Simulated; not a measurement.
# The hydrogen on a lattice site H_P in BP (F-43m) at charge +2, part 2 of 2

Wanted: the geometry of H_P at charge +2 in BP (F-43m), and the states that it brings. We take a cell of 54 host atoms with 1 P taken out and 1 H put in.

Plane-wave PAW DFT, r2SCAN and PBEsol; relaxation and single points of a defect supercell at fixed charge in a uniform background.

So far. Step 2 (Geometry, r2SCAN): Among the atoms that came to bonding distance: B35–H10 1.25 Å (from 1.96).

## (3) Single point on the relaxed structure

Level of this step: plane-wave PAW DFT, r2SCAN; single point of a charged defect supercell on the structure relaxed with r2SCAN; PAW set soft_1.

This run also reports how far each state near the gap is spread.

qp2.point/input.yaml reads:

```yaml
crystal:
  checkpoint: "../qp2.relax.run"
  host: checkpoint
total_charge: 2
basis:
  ecutwfc: 500
  xc_grid: 2
hamiltonian:
  xc: r2scan
  pseudopotentials: { kind: paw, paw: { folder: soft_1 } }
kpoints:
  mp_grid: { grid: [2, 2, 2], shift: [0.5, 0.5, 0.5] }
scf:
  occupations: { method: fixed }
  max_iter: 80
output:
  forces: true
  eigenvalues: true
  charged_corrections:
    epsilon: 9.31
    static_epsilon: 9.42
    defect_position: [0.25, 0.583333, 0.583333]
  eigenstates: { localisation: true }
  populations: true
checkpoint:
  read: "../qp2.relax.run"
  write: "../qp2.point.run"
  compress: false
  write_wavefunctions: false
  write_every: 100000
```

On the command line:

```console
> dft run input.yaml --threads 4 --pin off --max-ram 7536MiB --backend cpu --events-out ev --progress --plain --runs-dir out
```

Numbers of over 12 decimals in the logs are rounded to 6 here.

Output:

```text
[...]
crystal.checkpoint: the structure is that of <dir>, a `relax` run, at its step 9: its result, under r2scan at a charge of 2 e; 54 atoms read, 0 with a starting moment; crystal.structure_sha256 for this input is
[...]
Crystal: 54 atoms, lattice volume = 630.129 Å³
Basis set: ecut = 500 eV, 16049 PW (Γ), exchange–correlation on 144×144×144 points (8 copies of the dense FFT grid, shifted against one another)
Bands: 159, of which v1, the nominal top of the filled ones, is band 105 counted from 1 (104 counted from 0)
Symmetry: 1 space group operations
[...]
k-points: 4 of 8 (time reversal used)
[...]
SCF iter   1: F=—  HF=-24020.944139 eV  |F-HF|=—  |Δ(HF+E_count)|=         —  Δρ=6.98e-7  dr2=5.51e-9  dr2_τ=7.26e-11  ethr=8.30e-12  ⟨swp⟩=3.0  Hψ=1474  notcnv=0
[...]
SCF iter   2: F=-24020.944139 eV  HF=-24020.944139 eV  |F-HF|=7.09e-10  |Δ(HF+E_count)|=   1.24e-9  Δρ=4.80e-7  dr2=2.54e-9  dr2_τ=2.06e-11  ethr=2.62e-12  ⟨swp⟩=2.0  Hψ=1072  notcnv=0
SCF 1 converged in 2 iterations: F = -24020.944139 eV  dr2 = 2.54e-9
[...]
SCF converged after 2 iterations
Free energy (F): -24020.944139 eV
[...]
Internal energy: -24020.944139 eV  (E = F + TS)
E sigma→0 (E₀):  -24020.944139 eV
Fermi energy:    8.453261 eV
[...]
--- Forces (eV/Å), atoms counted from 1 ---
  atom   1  B     -0.00109144    -0.00021028    -0.00025508
  atom   2  P     -0.00035555    -0.00045255    -0.00106362
  [... 7 atoms left out ...]
  atom  10  H     -0.00866056    -0.00827730    -0.01141002
  [... 1 atom left out ...]
  atom  12  P     -0.00220786    -0.00186133     0.00784868
  [... 3 atoms left out ...]
  atom  16  P     -0.00661418     0.00633057    -0.00399334
  atom  17  B      0.00838489    -0.00438521    -0.00326218
  [... 4 atoms left out ...]
  atom  22  P     -0.00337240     0.00396654     0.00522658
  [... 3 atoms left out ...]
  atom  26  P     -0.00341729     0.00192531     0.00459056
  [... 1 atom left out ...]
  atom  28  P      0.00588800    -0.00515537    -0.00277028
  atom  29  B     -0.00468229     0.00742629    -0.00324074
  [... 3 atoms left out ...]
  atom  33  B     -0.00501280    -0.00569665     0.00424422
  [... 1 atom left out ...]
  atom  35  B      0.00669010     0.00542481     0.00778665
  [... 19 atoms left out ...]
  max |Σ_I F_I| component: 3.66e-3 eV/Å
--- Charged-cell corrections in eV (Makov–Payne, q = +2.000 e, ε = 9.310 of the electrons, 9.420 with the ions) ---
[...]
E_corr1          = +1.042146  (monopole, q²α_M/2εL)
  F Makov-Payne    = n/a  (the rows are of the electrons' constant alone; dft place-levels tells what screens the charge)
[...]
--- Band table (eV) ---
[...]
[... further k-points left out ...]
--- Löwdin populations: 54 sites ---
  site symbol       q [e]
     0      B      3.6092
     1      P      4.2709
  [... 7 atoms left out ...]
     9      H      0.9538
  [... 1 atom left out ...]
    11      P      4.2603
  [... 3 atoms left out ...]
    15      P      4.2603
    16      B      3.2951
  [... 4 atoms left out ...]
    21      P      4.2679
  [... 3 atoms left out ...]
    25      P      4.2680
  [... 1 atom left out ...]
    27      P      4.2603
    28      B      3.2951
  [... 3 atoms left out ...]
    32      B      3.2950
  [... 1 atom left out ...]
    34      B      3.5998
  [... 19 atoms left out ...]
  spilling = 0.008337 (of n_electrons = 210.000000)
```

It took 25 s on 4 threads of Arm Neoverse V1, shared host; peak memory 2.5 GiB; 99 s of CPU time.

From eigenstates.tsv, first k-point; energies on the run's zero. The participation number counts the atoms that a state is spread over, of 54; bands count from 0.

| spin | band | energy (eV) | occupation | participation | largest share on | share |
| --- | --- | --- | --- | --- | --- | --- |
| both | 99 | 7.381 | 2.00 | 43.9 | B19 | 0.03 |
| both | 100 | 7.631 | 2.00 | 46.4 | B11 | 0.04 |
| both | 101 | 7.631 | 2.00 | 46.4 | B39 | 0.04 |
| both | 102 | 7.704 | 2.00 | 45.0 | B9 | 0.04 |
| both | 103 | 8.453 | 2.00 | 43.2 | B9 | 0.04 |
| both | 104 | 8.453 | 2.00 | 43.2 | B9 | 0.04 |
| both | 105 | 8.951 | 0.00 | 14.1 | B17 | 0.14 |
| both | 106 | 10.399 | 0.00 | 11.5 | B29 | 0.21 |
| both | 107 | 10.399 | 0.00 | 11.5 | B33 | 0.26 |
| both | 108 | 10.858 | 0.00 | 52.0 | P4 | 0.03 |
| both | 109 | 10.920 | 0.00 | 47.2 | B33 | 0.05 |

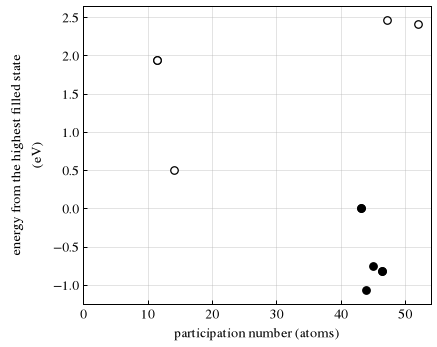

States next to the filling edge at the first k-point: energy against spread. Filled marks are occupied, open marks empty.

Under r2SCAN at the first k-point of a 2×2×2 shifted mesh, the highest filled state is spread over 43 of 54 atoms, and the lowest empty one, 0.50 eV above it, is spread over 14 of 54 atoms.

Valence electrons by atom (Löwdin), nearest atoms first, with the excess over far atoms of the same element, which can also hold differences between inequivalent host sites (the log counts sites from 0):

| atom | distance from the centre (Å) | electrons | excess |
| --- | --- | --- | --- |
| H10 | 0.73 | 0.954 | - |
| B35 | 1.98 | 3.600 | 0.008 |
| B29 | 2.31 | 3.295 | -0.296 |
| B33 | 2.32 | 3.295 | -0.297 |
| B17 | 2.32 | 3.295 | -0.296 |
| P28 | 3.19 | 4.260 | -0.010 |
| P12 | 3.20 | 4.260 | -0.010 |
| P16 | 3.20 | 4.260 | -0.010 |

## (4) Single point, PBEsol

PBEsol on the same structure is run to see how far the result rests on the functional, though not on the errors that semilocal functionals share. This run also reports how far each state near the gap is spread.

qp2.pbesol/input.yaml reads:

```yaml
crystal:
  checkpoint: "../qp2.relax.run"
  host: checkpoint
total_charge: 2
basis:
  ecutwfc: 420
  xc_grid: 2
hamiltonian:
  xc: pbesol
  pseudopotentials: { kind: paw, paw: { folder: soft_1 }, xc_functional: pbe }
kpoints:
  mp_grid: { grid: [2, 2, 2], shift: [0.5, 0.5, 0.5] }
scf:
  occupations: { method: fermi_dirac, width: 0.01 }
  max_iter: 80
output:
  forces: true
  eigenvalues: true
  charged_corrections:
    epsilon: 9.31
    static_epsilon: 9.42
    defect_position: [0.25, 0.583333, 0.583333]
  eigenstates: { localisation: true }
  populations: true
checkpoint:
  write: "../qp2.pbesol.run"
  compress: false
  write_wavefunctions: false
  write_every: 100000
```

Output:

```text
[...]
Crystal: 54 atoms, lattice volume = 630.129 Å³
Basis set: ecut = 420 eV, 12339 PW (Γ), exchange–correlation on 144×144×144 points (8 copies of the dense FFT grid, shifted against one another)
Bands: 159, of which v1, the nominal top of the filled ones, is band 105 counted from 1 (104 counted from 0)
Symmetry: 1 space group operations
[...]
k-points: 4 of 8 (time reversal used)
[...]
SCF iter   1: F=—  HF=-23435.013553 eV  |F-HF|=—  |Δ(HF+E_count)|=         —  Δρ=9.01e-2  dr2=5.75e1  ethr=3.10e-3  ⟨swp⟩=6.8  Hψ=3166  notcnv=0  defer=114
[...]
SCF iter   9: F=-23415.835975 eV  HF=-23415.835976 eV  |F-HF|=4.44e-8  |Δ(HF+E_count)|=   2.05e-7  Δρ=2.40e-6  dr2=8.10e-8  ethr=4.76e-11  ⟨swp⟩=18.0  Hψ=5149  notcnv=0
SCF 1 converged in 9 iterations: F = -23415.835975 eV  dr2 = 8.10e-8
[...]
SCF converged after 9 iterations
Free energy (F): -23415.835975 eV
[...]
atom  29  B      0.01741846    -0.00367161     0.01872872
  [... 3 atoms left out ...]
  atom  33  B      0.01715485     0.01634332    -0.00679379
  [... 1 atom left out ...]
  atom  35  B      0.18669920     0.18557508     0.18710697
  [... 19 atoms left out ...]
  max |Σ_I F_I| component: 1.44e-6 eV/Å
[...]
E_corr1          = +1.042146  (monopole, q²α_M/2εL)
[...]
--- Band table (eV) ---
[...]
[... further k-points left out ...]
--- Löwdin populations: 54 sites ---
  site symbol       q [e]
     0      B      3.6057
     1      P      4.2790
  [... 7 atoms left out ...]
     9      H      0.9253
  [... 1 atom left out ...]
    11      P      4.2668
  [... 3 atoms left out ...]
    15      P      4.2667
    16      B      3.3161
  [... 4 atoms left out ...]
    21      P      4.2731
  [... 3 atoms left out ...]
    25      P      4.2731
  [... 1 atom left out ...]
    27      P      4.2667
    28      B      3.3161
  [... 3 atoms left out ...]
    32      B      3.3160
  [... 1 atom left out ...]
    34      B      3.6100
  [... 19 atoms left out ...]
  spilling = 0.007628 (of n_electrons = 210.000000)
[key lines of the parts left out:]
Fermi energy:    8.621307 eV
```

Run time: 37 s. Hardware: 4 threads; peak memory 2 GiB.

Under PBEsol at a 2×2×2 shifted mesh the largest force component on this structure is 0.19 eV/Å, so it isn't at rest in these settings.

Under PBEsol at the first k-point of a 2×2×2 shifted mesh, the highest filled state is spread over 43 of 54 atoms, and the lowest empty one, 0.33 eV above it, is spread over 15 of 54 atoms.

From the caveats of place-levels on the r2SCAN run of this state at a 2×2×2 shifted mesh, each cut to its opening words:

- charge +2: it parts from the run at its places by a charge that spreads by about 1.4 Å along one vector (1.4 Å or more is wide), by its potential at epsilon 9.31, taken [...]
- charge +2: a band-filling correction moves a carrier to the host's band edge, which changes its energy by -0.168 eV
- charge +2: its alignment with the host at atomic sites is doubtful: the mean over the far sites moves by -0.3005 eV from their farther parts to their nearer, more than [...]

## (5) Summary of results

| Item | Value |
| --- | --- |
| charge | +2 |
| total moment | none, the run has no spin polarisation |
| energy gained in the first finished relaxation of this state as set up | 2.96 eV, from the randomly displaced start |
| largest displacement from the ideal sites (r2SCAN) | 0.73 Å |
| neighbours of H10 (r2SCAN) | B 1.25, P 2.63, P 2.63, P 2.63, B 2.65, B 2.66, B 2.66 Å |
| move of H10 off its site | 0.73 Å |
| highest filled state at the first k-point (r2SCAN, 2×2×2 shifted mesh) | spread over 43 of 54 atoms |
| lowest empty state at the first k-point (r2SCAN, 2×2×2 shifted mesh) | 0.50 eV above it, spread over 14 of 54 atoms |
| highest filled state at the first k-point (PBEsol, 2×2×2 shifted mesh) | spread over 43 of 54 atoms |
| lowest empty state at the first k-point (PBEsol, 2×2×2 shifted mesh) | 0.33 eV above it, spread over 15 of 54 atoms |

What this shows: At charge +2 the cell relaxes by 2.96 eV from its start (a figure that depends in part on that start) in its first finished relaxation; after the last one (r2SCAN) atoms stand up to 0.73 Å from the ideal sites; at the first k-point (r2SCAN, 2×2×2 shifted mesh) the highest filled state is spread over 43 of 54 atoms and the lowest empty one lies 0.50 eV above it. place-levels (r2SCAN) holds charge +2 at 0 μB (lowest) and 2 μB (0.59 eV over the lowest), and puts (+3/+2) at 0.00 eV (with band filling) (no change of the lowest state) and (+2/+1) at -0.27 eV (with band filling) (no change of the lowest state) above the valence top, with a gap of 1.41 eV. The energy fell by 2.962 eV from the randomly displaced start; against the sites as typed, H10 ends farthest off, by 0.73 Å, once the mean shift is taken out. H10 ends 0.73 Å from where it was put, so the defect's name tells the start alone. Against a neutral run at the same places, place-levels reads the difference in charge as wide (1.39 Å where it is widest against the cell, wide from 1.36 Å); the carrier so read can be that of either run. Under r2SCAN at a 2×2×2 shifted mesh, the place-levels run that reads this state adds a band-filling term of -0.17 eV, which it does where it finds carriers beyond a band edge of the host. Under PBEsol at a 2×2×2 shifted mesh, the place-levels run that reads this state adds a band-filling term of -0.34 eV, which it does where it finds carriers beyond a band edge of the host. Keep in mind (r2SCAN results): r2SCAN makes the gap too small and tends to spread out bound carriers.

[Logs are printed without paths, hosts, clocks, repeated set-up lines and the standing remarks that a program may print on its own settings, such as how far it seeks lower states.]

[Hosts, paths, dates, database ids (printed as entryN), source tags and the programs' standing remarks are cut or masked in the printed files.]

[A defect's name tells the site on which it was built; relaxed atoms can leave that site.]

[For some hosts the program warned that the k-mesh of the response run may be too coarse for force constants and the static dielectric constant; such warnings are not shown here.]
